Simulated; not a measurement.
# Zr3O: an internal coordinate against the cell, part 2 of 4

A grid of calculations on Zr3O (P6_322, No. 182; 8 atoms in the cell), to see where the energy is lowest and how it rises around there.

DFT PBEsol, scalar-relativistic, plane waves, PAW. Earlier steps stand in the parts before.

## 3. The relaxation

The COD entry's cell or inner coordinates are ideal or old and differ from later refinements, so a difference from it is no clean test against experiment.

Input file input.yaml:

```yaml
crystal:
  lattice:
    - [5.6172009101, 0.0, 0.0]
    - [-2.8086004551, 4.8646386863, 0.0]
    - [0.0, 0.0, 5.185]
  atoms:
    - { symbol: Zr, position: [0.3333, 0.0, 0.0] }
    - { symbol: Zr, position: [0.3333, 0.3333, 0.5] }
    - { symbol: Zr, position: [0.0, 0.3333, 0.0] }
    - { symbol: Zr, position: [0.6667, 0.0, 0.5] }
    - { symbol: Zr, position: [0.6667, 0.6667, 0.0] }
    - { symbol: Zr, position: [0.0, 0.6667, 0.5] }
    - { symbol: O, position: [0.3333333333, 0.6666666667, 0.25] }
    - { symbol: O, position: [0.6666666667, 0.3333333333, 0.75] }
basis:
  ecutwfc: 520.0
kpoints:
  mp_grid: { grid: [9, 9, 8] }
hamiltonian:
  xc: pbesol
  pseudopotentials: { kind: paw, paw: { folder: soft_1 } }
scf:
  occupations: { method: gaussian, width: 0.1 }
output:
  forces: true
  stress: true
  eigenvalues: true
  write_density: true
  write_potential: true
  elf: true
  volumetric_format: npy
relax:
  adjacent_minimum: "off"
  f_tol: 0.005
  max_steps: 80
  cell: { stress_tol: 0.05 }
```

Run with:

```sh
$ dft run input.yaml --threads 4 --pin off --max-ram 8192MiB --backend cpu --events-out ev --progress --plain --runs-dir out
```

The log of the run:

```text
Warning: <dir> the record states the generating functional pbe (its physics header spells it `PBE`), which answers neither for hamiltonian.xc's functional nor for the pbesol family's — results may be inconsistent (PPs are generated against a specific XC)
Warning: <dir> the record states the generating functional pbe (its physics header spells it `PBE`), which answers neither for hamiltonian.xc's functional nor for the pbesol family's — results may be inconsistent (PPs are generated against a specific XC)
Warning: RAYON_NUM_THREADS=4 ignored (pool sized by the plan → 4); use --threads N
Engine: dft, x86_64-unknown-linux-gnu
Pseudopotentials: kind: paw
Pseudopotential: Zr, paw, valence charge 12, recommended cutoff 420 eV (normal), <dir>
Pseudopotential: O, paw, valence charge 6, recommended cutoff 420 eV (normal), <dir>
Functional definition: PBEsol
  exchange = pbesol_x
  correlation = pbesol_c
Crystal: 8 atoms, lattice volume = 141.684 Å³
Basis set: ecut = 520 eV, 3823 PW (Γ), exchange–correlation on 90×90×80 points (8 copies of the dense FFT grid, shifted against one another)
Bands: 51, of which v1, the nominal top of the filled ones, is band 42 counted from 1 (41 counted from 0)
Symmetry: 12 space group operations
Space group: P6322 (ITA 182), of the structure as read, at distance tolerance 5.2e-5 Å
k-points: 60 of 648 (time reversal used)
Non-local potential: Zr, projectors of the file, l = 0: 3, l = 1: 2, l = 2: 2, l = 3: 1
Non-local potential: O, projectors of the file, l = 0: 2, l = 1: 2, l = 2: 1
PAW form: soft (Blöchl's): semilocal exchange-correlation on the pseudo side does not see the compensation charge
PAW frozen core: Zr, regenerated for the run's functional, and the local potential with it (the file was generated under x = pbe(κ = 0.804, μ = 0.2195149727645171), c = pbe(β = 0.06672455060314922))
PAW frozen core: O, regenerated for the run's functional, and the local potential with it (the file was generated under x = pbe(κ = 0.804, μ = 0.2195149727645171), c = pbe(β = 0.06672455060314922))
PAW one-centre angular grid: Zr, 590 points (default); XC on 64 Gauss nodes
PAW one-centre angular grid: O, 110 points (default); XC on 64 Gauss nodes
Initial density: superposition of atomic densities (chi_scale 0.1, normalization cell, long waves kept (reshape's long-wave potential 0.05 eV rms))
Initial wavefunctions: pseudopotential atomic-orbital guess
Functional: x = pbesol(κ = 0.804, μ = 0.12345679012345678), c = pbesol(β = 0.046)
SCF iter   1: F=—  HF=-25909.557255 eV  |F-HF|=—  |Δ(HF+E_count)|=         —  Δρ=1.64e-1  dr2=5.15e1  ethr=3.10e-3  ⟨swp⟩=7.3  Hψ=12632  notcnv=0
preconditioner: auto → Kerker (q_TF=auto, 2.501 Å⁻¹)  [metal: Δε(μ)=0.005 eV  Ē_g=5.345 eV  σ=0.100 eV  W_gap=0.03  n_scr=28 (ndim 8)  ℏωp=18.7 eV  f_vac=0.000  D(μ)=4.40/eV (n_scr^D=26)]
SCF iter   2: F=—  HF=-25901.287415 eV  |F-HF|=—  |Δ(HF+E_count)|=    8.27e0  Δρ=5.81e-2  dr2=4.15e0  ethr=3.10e-3  ⟨swp⟩=4.3  Hψ=8041  notcnv=0  defer=115
SCF iter   3: F=—  HF=-25900.746445 eV  |F-HF|=—  |Δ(HF+E_count)|=   5.41e-1  Δρ=2.32e-2  dr2=1.71e0  ethr=3.10e-3  ⟨swp⟩=2.1  Hψ=5033  notcnv=0  defer=138
SCF iter   4: F=—  HF=-25900.304356 eV  |F-HF|=—  |Δ(HF+E_count)|=   4.42e-1  Δρ=7.73e-3  dr2=2.43e-1  ethr=2.04e-3  ⟨swp⟩=2.7  Hψ=4553  notcnv=0  defer=137
SCF iter   5: F=—  HF=-25900.243255 eV  |F-HF|=—  |Δ(HF+E_count)|=   6.11e-2  Δρ=2.55e-3  dr2=1.44e-2  ethr=2.90e-4  ⟨swp⟩=2.0  Hψ=4299  notcnv=0  defer=138
SCF iter   6: F=—  HF=-25900.240540 eV  |F-HF|=—  |Δ(HF+E_count)|=   2.72e-3  Δρ=4.28e-4  dr2=1.62e-4  ethr=1.71e-5  ⟨swp⟩=2.1  Hψ=4365  notcnv=0  defer=132
SCF iter   7: F=—  HF=-25900.240544 eV  |F-HF|=—  |Δ(HF+E_count)|=   4.02e-6  Δρ=6.31e-5  dr2=5.83e-6  ethr=1.93e-7  ⟨swp⟩=2.2  Hψ=5172  notcnv=0  defer=132
SCF iter   8: F=—  HF=-25900.240402 eV  |F-HF|=—  |Δ(HF+E_count)|=   1.42e-4  Δρ=1.09e-5  dr2=9.42e-8  ethr=1.19e-10  ⟨swp⟩=18.9  Hψ=26344  notcnv=0
SCF iter   9: F=-25900.240402 eV  HF=-25900.240402 eV  |F-HF|=3.80e-9  |Δ(HF+E_count)|=   2.23e-8  Δρ=2.36e-6  dr2=7.62e-9  ethr=1.12e-10  ⟨swp⟩=5.2  Hψ=17552  notcnv=0
SCF 1 converged in 9 iterations: F = -25900.240402 eV  dr2 = 7.62e-9
relax step   1: F+E_penalty+E_count = -25900.24040193 eV  Δ(F+E_penalty+E_count) = +0.000e0 eV  max|allowed force component| = 5.779e-1 eV/Å  Δτ_max = 0.0000 Å  P = -3.191 GPa  Ω = 141.684 Å³  (9 SCF iters, dr2 threshold 1.00e-7 eV, accepted)
Crystal: 8 atoms, lattice volume = 145.034 Å³
Basis set: ecut = 520 eV, 3919 PW (Γ), exchange–correlation on 90×90×80 points (8 copies of the dense FFT grid, shifted against one another)
Initial density: handed on by an earlier stage of this run
Initial wavefunctions: those handed on with the density
iter 1 solved again at ethr=2.17e-3 eV; its pass at ethr=3.10e-3 eV (dr2=1.82e0 eV) is discarded
SCF iter   1: F=—  HF=-25900.160113 eV  |F-HF|=—  |Δ(HF+E_count)|=         —  Δρ=1.99e-2  dr2=1.83e0  ethr=2.17e-3  ⟨swp⟩=1.0  Hψ=16522  notcnv=0
preconditioner: auto → Kerker (q_TF=auto, 2.491 Å⁻¹)  [metal: Δε(μ)=0.009 eV  Ē_g=5.170 eV  σ=0.100 eV  W_gap=0.05  n_scr=28 (ndim 8)  ℏωp=17.4 eV  f_vac=0.000  D(μ)=6.10/eV (n_scr^D=58)]
SCF iter   2: F=—  HF=-25899.891585 eV  |F-HF|=—  |Δ(HF+E_count)|=   2.69e-1  Δρ=1.13e-2  dr2=7.50e-1  ethr=2.17e-3  ⟨swp⟩=2.0  Hψ=3310  notcnv=0
SCF iter   3: F=—  HF=-25899.708643 eV  |F-HF|=—  |Δ(HF+E_count)|=   1.83e-1  Δρ=7.25e-3  dr2=9.71e-2  ethr=8.93e-4  ⟨swp⟩=3.0  Hψ=4684  notcnv=0  defer=149
SCF iter   4: F=—  HF=-25899.687560 eV  |F-HF|=—  |Δ(HF+E_count)|=   2.11e-2  Δρ=1.71e-3  dr2=3.17e-3  ethr=1.16e-4  ⟨swp⟩=2.0  Hψ=4184  notcnv=0  defer=149
SCF iter   5: F=—  HF=-25899.686898 eV  |F-HF|=—  |Δ(HF+E_count)|=   6.62e-4  Δρ=2.38e-4  dr2=7.57e-5  ethr=3.77e-6  ⟨swp⟩=2.4  Hψ=4227  notcnv=0  defer=149
SCF iter   6: F=—  HF=-25899.686748 eV  |F-HF|=—  |Δ(HF+E_count)|=   1.50e-4  Δρ=5.83e-5  dr2=4.28e-6  ethr=9.02e-8  ⟨swp⟩=2.0  Hψ=3982  notcnv=0  defer=149
SCF iter   7: F=-25899.686748 eV  HF=-25899.686748 eV  |F-HF|=4.47e-10  |Δ(HF+E_count)|=   2.14e-9  Δρ=1.00e-5  dr2=1.03e-7  ethr=9.52e-10  ⟨swp⟩=17.1  Hψ=24497  notcnv=0
SCF 2 converged in 7 iterations: F = -25899.686748 eV  dr2 = 1.03e-7
relax step   2: F+E_penalty+E_count = -25899.68674782 eV  Δ(F+E_penalty+E_count) = +5.537e-1 eV  max|allowed force component| = 1.194e0 eV/Å  Δτ_max = 0.1772 Å  P = -0.735 GPa  Ω = 145.034 Å³  energy of the carried Pulay correction = -1.205e-4 eV  (7 SCF iters, dr2 threshold 8.00e-7 eV, rejected (line search))
Crystal: 8 atoms, lattice volume = 138.652 Å³
Basis set: ecut = 520 eV, 3721 PW (Γ), exchange–correlation on 90×90×80 points (8 copies of the dense FFT grid, shifted against one another)
iter 1 solved again at ethr=1.16e-3 eV; its pass at ethr=3.10e-3 eV (dr2=9.73e-1 eV) is discarded
SCF iter   1: F=—  HF=-25900.578925 eV  |F-HF|=—  |Δ(HF+E_count)|=         —  Δρ=1.55e-2  dr2=9.79e-1  ethr=1.16e-3  ⟨swp⟩=1.0  Hψ=16203  notcnv=0
preconditioner: auto → Kerker (q_TF=auto, 2.510 Å⁻¹)  [metal: Δε(μ)=0.004 eV  Ē_g=4.930 eV  σ=0.100 eV  W_gap=0.02  n_scr=28 (ndim 8)  ℏωp=17.8 eV  f_vac=0.000  D(μ)=5.87/eV (n_scr^D=58)]
SCF iter   2: F=—  HF=-25900.428428 eV  |F-HF|=—  |Δ(HF+E_count)|=   1.50e-1  Δρ=8.75e-3  dr2=3.91e-1  ethr=1.16e-3  ⟨swp⟩=2.0  Hψ=3554  notcnv=0
SCF iter   3: F=—  HF=-25900.333499 eV  |F-HF|=—  |Δ(HF+E_count)|=   9.49e-2  Δρ=6.10e-3  dr2=7.31e-2  ethr=4.65e-4  ⟨swp⟩=2.2  Hψ=4550  notcnv=0  defer=141
SCF iter   4: F=—  HF=-25900.317125 eV  |F-HF|=—  |Δ(HF+E_count)|=   1.64e-2  Δρ=1.30e-3  dr2=1.73e-3  ethr=8.71e-5  ⟨swp⟩=2.0  Hψ=4077  notcnv=0  defer=141
SCF iter   5: F=—  HF=-25900.316715 eV  |F-HF|=—  |Δ(HF+E_count)|=   4.09e-4  Δρ=1.66e-4  dr2=3.32e-5  ethr=2.05e-6  ⟨swp⟩=3.0  Hψ=5483  notcnv=0  defer=141
SCF iter   6: F=—  HF=-25900.316735 eV  |F-HF|=—  |Δ(HF+E_count)|=   1.94e-5  Δρ=4.03e-5  dr2=2.11e-6  ethr=3.95e-8  ⟨swp⟩=2.0  Hψ=3808  notcnv=0  defer=141
SCF iter   7: F=—  HF=-25900.316581 eV  |F-HF|=—  |Δ(HF+E_count)|=   1.54e-4  Δρ=7.36e-6  dr2=5.26e-8  ethr=2.51e-9  ⟨swp⟩=2.1  Hψ=4898  notcnv=0  defer=141
SCF iter   8: F=—  HF=-25900.316581 eV  |F-HF|=—  |Δ(HF+E_count)|=   2.79e-9  Δρ=1.15e-6  dr2=1.18e-9  ethr=6.26e-11  ⟨swp⟩=2.2  Hψ=5079  notcnv=0  defer=141
SCF iter   9: F=-25900.316581 eV  HF=-25900.316581 eV  |F-HF|=1.09e-11  |Δ(HF+E_count)|=  1.06e-10  Δρ=2.19e-7  dr2=5.76e-11  ethr=1.00e-12  ⟨swp⟩=13.0  Hψ=17111  notcnv=0
SCF 3 converged in 9 iterations: F = -25900.316581 eV  dr2 = 5.76e-11
relax step   3: F+E_penalty+E_count = -25900.31658064 eV  Δ(F+E_penalty+E_count) = -7.618e-2 eV  max|allowed force component| = 1.942e-1 eV/Å  Δτ_max = 0.0466 Å  P = +0.997 GPa  Ω = 138.652 Å³  energy of the carried Pulay correction = +1.115e-4 eV  (9 SCF iters, accepted)
[... 11 lines left out ...]
relax step   4: F+E_penalty+E_count = -25900.32580017 eV  Δ(F+E_penalty+E_count) = -9.220e-3 eV  max|allowed force component| = 5.657e-5 eV/Å  Δτ_max = 0.0117 Å  P = -0.064 GPa  Ω = 139.332 Å³  energy of the carried Pulay correction = +8.627e-5 eV  (6 SCF iters, dr2 threshold 8.00e-7 eV, accepted)
[... 8 lines left out ...]
relax step   5: F+E_penalty+E_count = -25900.32581515 eV  Δ(F+E_penalty+E_count) = -1.498e-5 eV  max|allowed force component| = 1.725e-3 eV/Å  Δτ_max = 0.0003 Å  P = +0.030 GPa  Ω = 139.238 Å³  energy of the carried Pulay correction = +8.974e-5 eV  (4 SCF iters, dr2 threshold 2.01e-8 eV, accepted)
Initial wavefunctions: pseudopotential atomic-orbital guess (no wavefunctions were taken with the density)
iter 1 solved again at ethr=3.27e-7 eV; its pass at ethr=3.10e-3 eV (dr2=2.75e-4 eV) is discarded
SCF iter   1: F=—  HF=-25900.325657 eV  |F-HF|=—  |Δ(HF+E_count)|=         —  Δρ=8.81e-6  dr2=2.68e-8  ethr=3.27e-7  ⟨swp⟩=3.1  Hψ=20196  notcnv=0
eigensolver tolerance schedule: the retry pair's looser diagonalisation over-reported the residual by 10249.55 of it (diagonalisation noise at an unbounded share of the residual, at the tolerance the schedule requests for it); recorded, not acted on — ethr = c·dr2/N_el stays at c = 1.0e-1
preconditioner: auto → Kerker (q_TF=auto, 2.508 Å⁻¹)  [metal: Δε(μ)=0.009 eV  Ē_g=4.996 eV  σ=0.100 eV  W_gap=0.05  n_scr=28 (ndim 8)  ℏωp=17.8 eV  f_vac=0.000  D(μ)=5.93/eV (n_scr^D=58)]
SCF iter   2: F=—  HF=-25900.325717 eV  |F-HF|=—  |Δ(HF+E_count)|=   5.96e-5  Δρ=4.78e-6  dr2=1.20e-8  ethr=3.19e-11  ⟨swp⟩=2.9  Hψ=6234  notcnv=0
SCF iter   3: F=—  HF=-25900.325717 eV  |F-HF|=—  |Δ(HF+E_count)|=   4.84e-9  Δρ=6.12e-7  dr2=5.80e-10  ethr=1.42e-11  ⟨swp⟩=2.0  Hψ=4020  notcnv=0
SCF iter   4: F=-25900.325717 eV  HF=-25900.325717 eV  |F-HF|=3.27e-11  |Δ(HF+E_count)|=  9.46e-11  Δρ=1.75e-7  dr2=4.45e-11  ethr=1.00e-12  ⟨swp⟩=6.5  Hψ=16105  notcnv=0
SCF 6 converged in 4 iterations: F = -25900.325717 eV  dr2 = 4.45e-11
relax step   6: F+E_penalty+E_count = -25900.32571697 eV  Δ(F+E_penalty+E_count) = +9.818e-5 eV  max|allowed force component| = 1.777e-3 eV/Å  Δτ_max = 0.0000 Å  P = +0.030 GPa  Ω = 139.238 Å³  stress off target by 3.20e-2 GPa  SCF on the basis re-selected at this cell (its energy is not comparable with the rows above)  (4 SCF iters)
basis re-selected at this cell: Δ(F+E_penalty+E_count) = +9.818e-5 eV, ΔP = +0.001 GPa vs the last step (what re-selecting the basis moved, of the pressure what is left beyond the Pulay correction that the steps carried, after the strain that the cell walked since its last selection, with what the two solves' SCF thresholds leave and, on support functions, any second-order correction that the steps lacked; it is no measure of the basis error at this ecutwfc). This SCF's stress stands 3.20e-2 GPa from its target on what of the cell is left free (relax.cell.stress_tol is 5.00e-2 GPa) and its largest allowed force component is 1.78e-3 eV/Å (relax.f_tol is 5.00e-3 eV/Å): within both
SCF converged after 4 iterations
Free energy (F): -25900.325717 eV
Harris-Foulkes:  -25900.325717 eV  (|F-HF|=3.27e-11)
Internal energy: -25900.296043 eV  (E = F + TS)
E sigma→0 (E₀):  -25900.310880 eV
Entropy (-TS):   -0.029674 eV (-3.709 meV/atom)
Fermi energy:    15.064531 eV
--- Per-component energies (eV) ---
  E_band       = -470.191639
  E_kinetic    = 2241.971169
  E_local      = -4136.711628  (includes V_loc(G=0)·N_el)
  E_nonlocal   = 562.521704
  E_hartree    = 1400.783199
  E_xc         = -1067.301148
  E_vxc        = -1281.192628  (∫ρ·V_xc dr)
  E_paw        = -17772.771622  (= ΣΔE_a)
  E_vpaw       = -658.347152  (= ΣTr[D̂ρ^β])
  E_aug_tail   = 0.000355  (compensation charges beyond the density's cutoff)
  E_ewald      = -7129.852974
  E_core_change = 1.064902  (= ΣΔE_core)
  E_smearing   = -0.029674  (= −TS)
  E_closure    = 0.000000  (closes the sum)
  Σ components = -25900.325717   (vs F -25900.325717, Δ=0.00e0)
--- Forces (eV/Å), atoms counted from 1 ---
  atom   1  Zr     0.00177677     0.00000000     0.00000000
  atom   2  Zr     0.00088839     0.00153873     0.00000000
  atom   3  Zr    -0.00088839     0.00153873    -0.00000000
  atom   4  Zr    -0.00177677    -0.00000000    -0.00000000
  atom   5  Zr    -0.00088839    -0.00153873     0.00000000
  atom   6  Zr     0.00088839    -0.00153873    -0.00000000
  atom   7  O      0.00000000    -0.00000000     0.00000000
  atom   8  O     -0.00000000     0.00000000    -0.00000000
  max |Σ_I F_I| component: 1.94e-17 eV/Å
--- Stress (GPa, compression-positive) ---
        0.032044       0.000000       0.000000
        0.000000       0.032044      -0.000000
        0.000000      -0.000000       0.027215
  P = ⅓ Tr σ = 0.0304 GPa (0.304 kbar)
--- Band table (eV; the first three rows and the last of 60) ---
  k-point 0: bands = ["-33.6423", "-33.4737", "-33.4580", "-33.4580", "-33.4431", "-33.4431", "-12.8394", "-12.0060", "-11.9715", "-11.8453", "-11.8453", "-11.8310", "-11.8310", "-11.7720", "-11.6240", "-11.6240", "-11.5572", "-11.5572", "-11.5287", "-11.3011", "-11.3011", "-11.1751", "-11.1751", "-11.1700", "-5.5642", "-4.5061", "7.7066", "8.1913", "8.1913", "8.3748", "8.3748", "8.7503", "10.4113", "13.3258", "13.5745", "13.6262", "13.7031", "13.7031", "14.0920", "14.0920", "15.2530", "15.7529", "15.7529", "15.8243", "15.9340", "15.9340", "16.4114", "16.4114", "17.0005", "17.0005", "17.7242"]
  k-point 1: bands = ["-33.6360", "-33.4802", "-33.4583", "-33.4565", "-33.4446", "-33.4428", "-12.8009", "-11.9825", "-11.9740", "-11.9699", "-11.9422", "-11.7910", "-11.7853", "-11.7691", "-11.6821", "-11.5896", "-11.5434", "-11.5076", "-11.4648", "-11.2945", "-11.2939", "-11.2146", "-11.1823", "-11.1764", "-5.5144", "-4.5390", "7.7332", "7.9155", "8.0580", "8.4620", "8.6639", "8.6733", "10.5881", "13.3105", "13.6161", "13.6556", "13.6798", "13.8947", "13.9645", "14.2756", "15.1852", "15.5466", "15.6337", "15.6549", "15.7370", "16.0438", "16.4375", "16.5933", "17.1596", "17.1982", "17.6791"]
  k-point 2: bands = ["-33.6180", "-33.4988", "-33.4574", "-33.4541", "-33.4469", "-33.4436", "-12.6907", "-12.0728", "-12.0483", "-12.0172", "-11.9137", "-11.8463", "-11.8406", "-11.8115", "-11.5843", "-11.5813", "-11.5295", "-11.4032", "-11.3821", "-11.3334", "-11.2741", "-11.2741", "-11.1966", "-11.1854", "-5.3780", "-4.6352", "7.6798", "7.7740", "7.8115", "8.4973", "8.6920", "8.8709", "11.0542", "13.2506", "13.6229", "13.8181", "13.8258", "13.8785", "14.1756", "14.5115", "15.0158", "15.2639", "15.4090", "15.4578", "15.5111", "15.7345", "16.4507", "17.0271", "17.2666", "17.3608", "17.6588"]
  k-point 59: bands = ["-33.4948", "-33.4948", "-33.4888", "-33.4888", "-33.4769", "-33.4769", "-12.5005", "-12.5005", "-11.9819", "-11.9819", "-11.9382", "-11.9382", "-11.6416", "-11.6416", "-11.5170", "-11.5170", "-11.3915", "-11.3915", "-11.3534", "-11.3534", "-11.3406", "-11.3406", "-11.3267", "-11.3267", "-5.0114", "-5.0114", "8.0989", "8.0989", "8.1642", "8.1642", "8.3935", "8.3935", "12.6441", "12.6441", "13.0236", "13.0236", "14.0251", "14.0251", "14.0842", "14.0842", "14.4509", "14.4509", "15.3123", "15.3123", "16.3197", "16.3197", "17.0670", "17.0670", "17.2715", "17.2715", "18.2644"]
--- Relaxed structure (5 steps of the walk, 4 accepted, 1 SCFs on fresh bases) ---
  F+E_penalty+E_count = -25900.32571697 eV   max|allowed force component| = 1.777e-3 eV/Å   (the final SCF, on the basis selected at the relaxed cell)
  cell:  # Å, volume = 139.2379 Å³
    - [5.584286170382158, 2.869851823745909e-11, 9.684133958198296e-34]
    - [-2.7921430852159324, 4.836133685538716, -7.837319129666057e-34]
    - [8.939013465426501e-34, -3.1925048090808935e-34, 5.155745517416221]
  atoms:
    - { symbol: Zr, position: [0.33947202810727, 1.759500848891982e-20, -3.1727389794228817e-35] }
    - { symbol: Zr, position: [0.33947202810726995, 0.33947202810726995, 0.5] }
    - { symbol: Zr, position: [2.7222833945408385e-69, 0.33947202810727, 3.017971224329081e-35] }
    - { symbol: Zr, position: [0.66052797189273, 9.602652885241716e-19, 0.5] }
    - { symbol: Zr, position: [0.6605279718927298, 0.6605279718927297, 3.637042244704277e-35] }
    - { symbol: Zr, position: [-5.551115123125783e-17, 0.6605279718927299, 0.5] }
    - { symbol: O, position: [0.33333333333333326, 0.6666666666666665, 0.25] }
    - { symbol: O, position: [0.6666666666666665, 0.33333333333333326, 0.7500000000000001] }
```

Run time: 76 s. Hardware: 4 threads of Intel Xeon Platinum 8375C at 2.90GHz (Ice Lake), shared host; peak memory 0.9 GiB.

The steps of the relaxation:

| step | E - E(step 1) (eV/cell) | largest force component (eV/Å) | pressure (GPa) | volume (Å³) |
| --- | --- | --- | --- | --- |
| 1 | 0.0000 | 0.5779 | -3.19 | 141.68 |
| 2 | 0.5537 | 1.1939 | -0.73 | 145.03 |
| 3 | -0.0762 | 0.1942 | 1.00 | 138.65 |
| 4 | -0.0854 | 0.0001 | -0.06 | 139.33 |
| 5 | -0.0854 | 0.0017 | 0.03 | 139.24 |
| 6 | -0.0853 | 0.0018 | 0.03 | 139.24 |

Step 1 is the start. Step 6 repeats the geometry before it on a plane-wave basis chosen anew for that cell, so its energy need not be comparable with the rows above. Step 2 was tried and not accepted.

|  | before | after | change |
| --- | --- | --- | --- |
| a (Å) | 5.617 | 5.584 | -0.6 % |
| b (Å) | 5.617 | 5.584 | -0.6 % |
| c (Å) | 5.185 | 5.156 | -0.6 % |
| volume (Å³/atom) | 17.71 | 17.40 | -1.7 % |
| shortest distance (Å) | 2.277 | 2.250 | -1.2 % |
| space group (0.01 Å) | P6_322 | P6_322 | same |

The run keeps the 12 symmetry operations of the start, so it could not have lowered the symmetry.

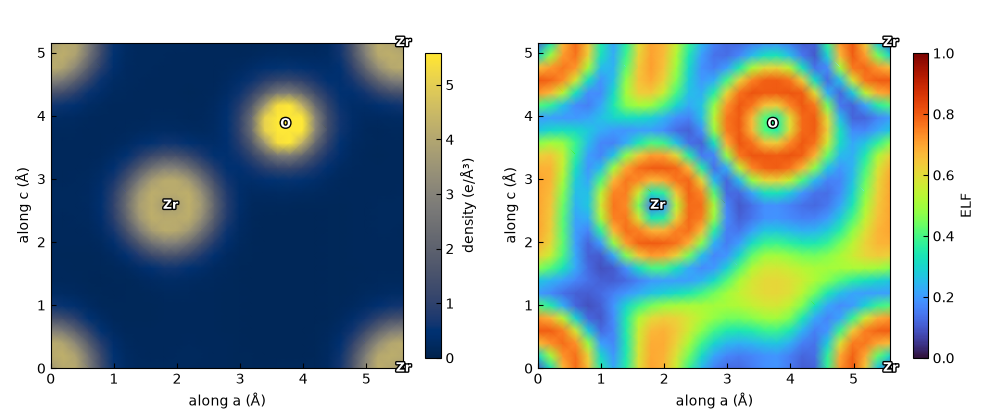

Density (left) and ELF (right) in a lattice plane of the grid's cell (edges 5.58 and 5.16 Å, at 0.333 of the third edge), which holds Zr and O. Only atoms in the plane are labelled; the density scale stops at 5.58 e/Å³. Both are smooth fields of the valence electrons: close to the nuclei they are not physical.

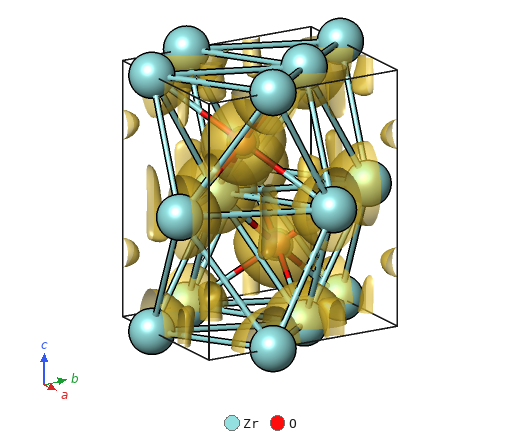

Surface of ELF = 0.65, drawn in one cell.

Maxima of ELF outside the ion cores: 0.81 in the shell around O, 0.6 Å from O; 0.71 between the atoms, 1.8 Å from Zr.

(Continued in part 3 of 4.)
